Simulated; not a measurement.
# Counting the atoms in a cell of Cr

Cr (space group Im3̄m, No. 229), a = 2.866 Å. Cell and atoms were relaxed with PBE.

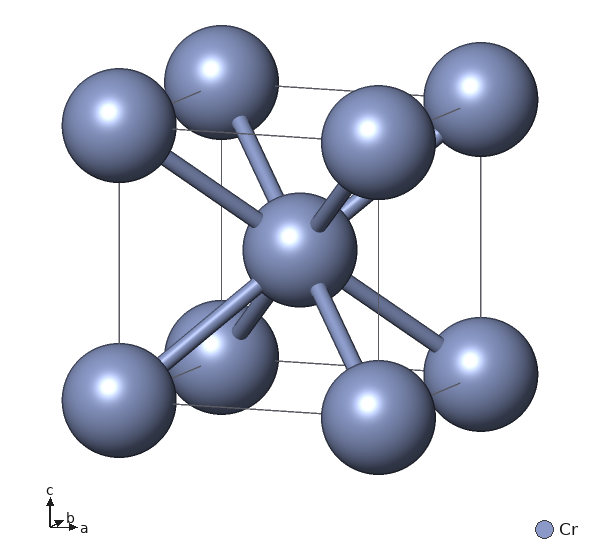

An atom on a face belongs half to this cell, one on an edge a quarter and one at a corner an eighth, since the neighbouring cells share it. That gives:

| element | place | drawn | share of each | atoms |
| --- | --- | --- | --- | --- |
| Cr | at a corner | 8 | 1/8 | 1 |
| Cr | inside | 1 | 1 | 1 |

So the cell holds 2 Cr.

Its volume is 23.55 Å³ and the atoms in it weigh 103.99 u, so the density is 103.99 × 1.6605 / 23.55 = 7.33 g/cm³.

Run time: 19 s on 1 thread of Intel Xeon at 2.80GHz (Skylake/Cascade Lake), shared host (cell relaxation, PBE, spin-polarised, Cr, 2 atoms, k-mesh 13×13×13, cutoff 420 eV).
